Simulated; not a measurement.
# LiNbO$_{2}$: what the fields show

```xyz
8
Lattice="-2.9202 0.0000 0.0000 0.0000 0.0000 10.5301 1.4601 2.5290 0.0000" Properties=species:S:1:pos:R:3 pbc="T T T"
Li    0.0000    0.0000    0.0000
Li    0.0000    0.0000    5.2650
Nb   -0.4000    1.4193    7.8976
Nb   -1.0601    1.1097    2.6325
O     0.3737    1.9351    1.3034
O    -1.8338    0.5938    6.5685
O     0.3737    1.9351    3.9616
O    -1.8338    0.5938    9.2267
```

Space group P2₁/m; a point of a scan over the structure, not its minimum; not relaxed (largest force 0.7 eV/Å); computed pressure about 4 GPa in this cell; PAW files of the earlier set (soft_1).

Theory: DFT PBE, scalar-relativistic, plane waves, PAW.

Core electrons are frozen (PAW), and the valence fields are smoothed inside the atomic spheres.

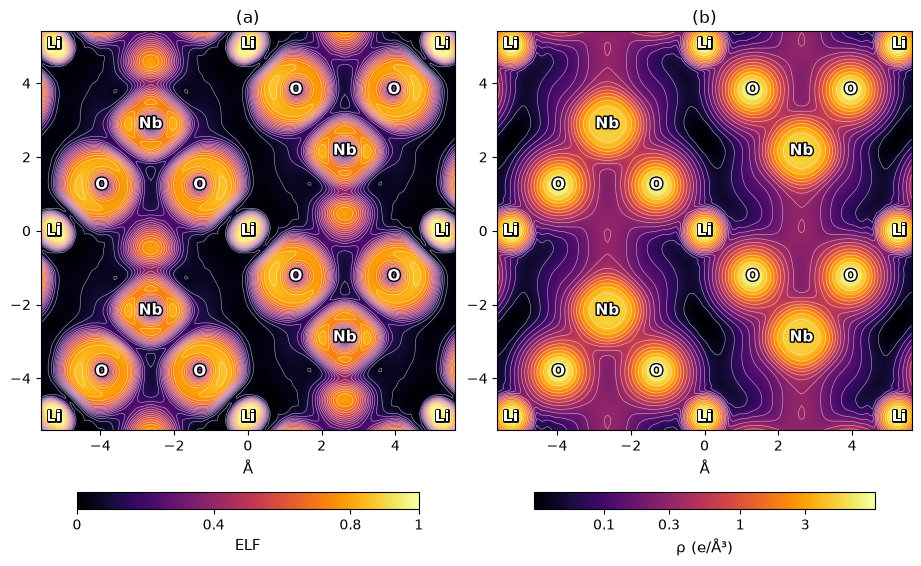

Figure 1. (a) ELF; (b) valence electron density on the (101) plane of the conventional cell.

What does the map show?

The section cuts through Li, Nb and O sites. Li–O (1.80 Å): the density is about 0.52 e/Å³ at the midpoint; the ELF peaks at about 0.85 in the valence shell of O, 0.6 Å from its nucleus, and falls to about 0.05 next to Li: a closed-shell, largely ionic contact. Nb–O (2.12 Å): the density is about 0.64 e/Å³ at the midpoint; the ELF peaks at about 0.80 in the valence shell of O, 0.6 Å from its nucleus, and drops to about 0.20 between the two atoms (no localised pair shows between them). Between the atoms the lowest density in this plane is 0.03 e/Å³. The ELF has a maximum of about 0.80 in the space between the atoms, on no atom or two-centre bond. The features right at Li and Nb lie inside the PAW spheres, where the map follows smoothed inner orbitals and isn't to be read closely.

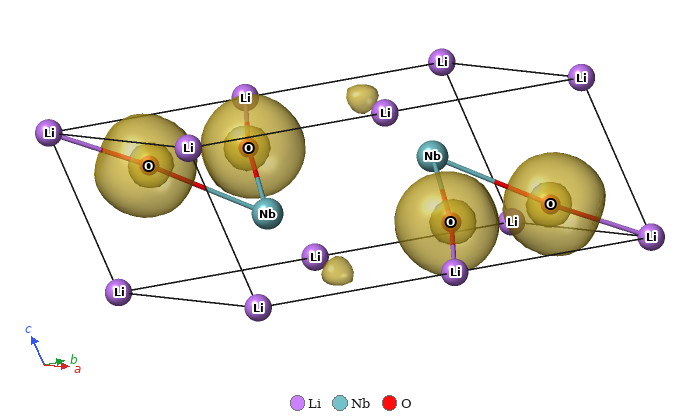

Figure 2. Isosurface of the ELF at 0.7 (yellow), seen at an oblique angle. Core shells and regions of very low density are left out. Sticks mark near contacts.

Describe the localisation domains.

The ELF exceeds this value in four regions wrapped around O (the valence shell of each) and two pockets between the atoms, centred on no nucleus (multi-centre or interstitial), counted in one cell of 8 atoms. Any copies at cell faces, edges or corners count once.

Does the calculation make it a metal, or give it a gap?

It is gapped, with a Kohn–Sham gap of 1.5 eV on the k-point mesh (the band edges may lie off the mesh, which would make the gap smaller).

Timing: a run of the PBE single point behind this (8 atoms in its input) took 54 s (wall time) on 2 threads of Arm Neoverse N1, with a peak memory of 0.79 GiB. Launch command: `dft run input.yaml --threads 2 --pin off --max-ram 4096MiB --backend cpu --events-out ev --progress --plain --runs-dir out`. The host was shared, so the time is rough. The program was a development build.
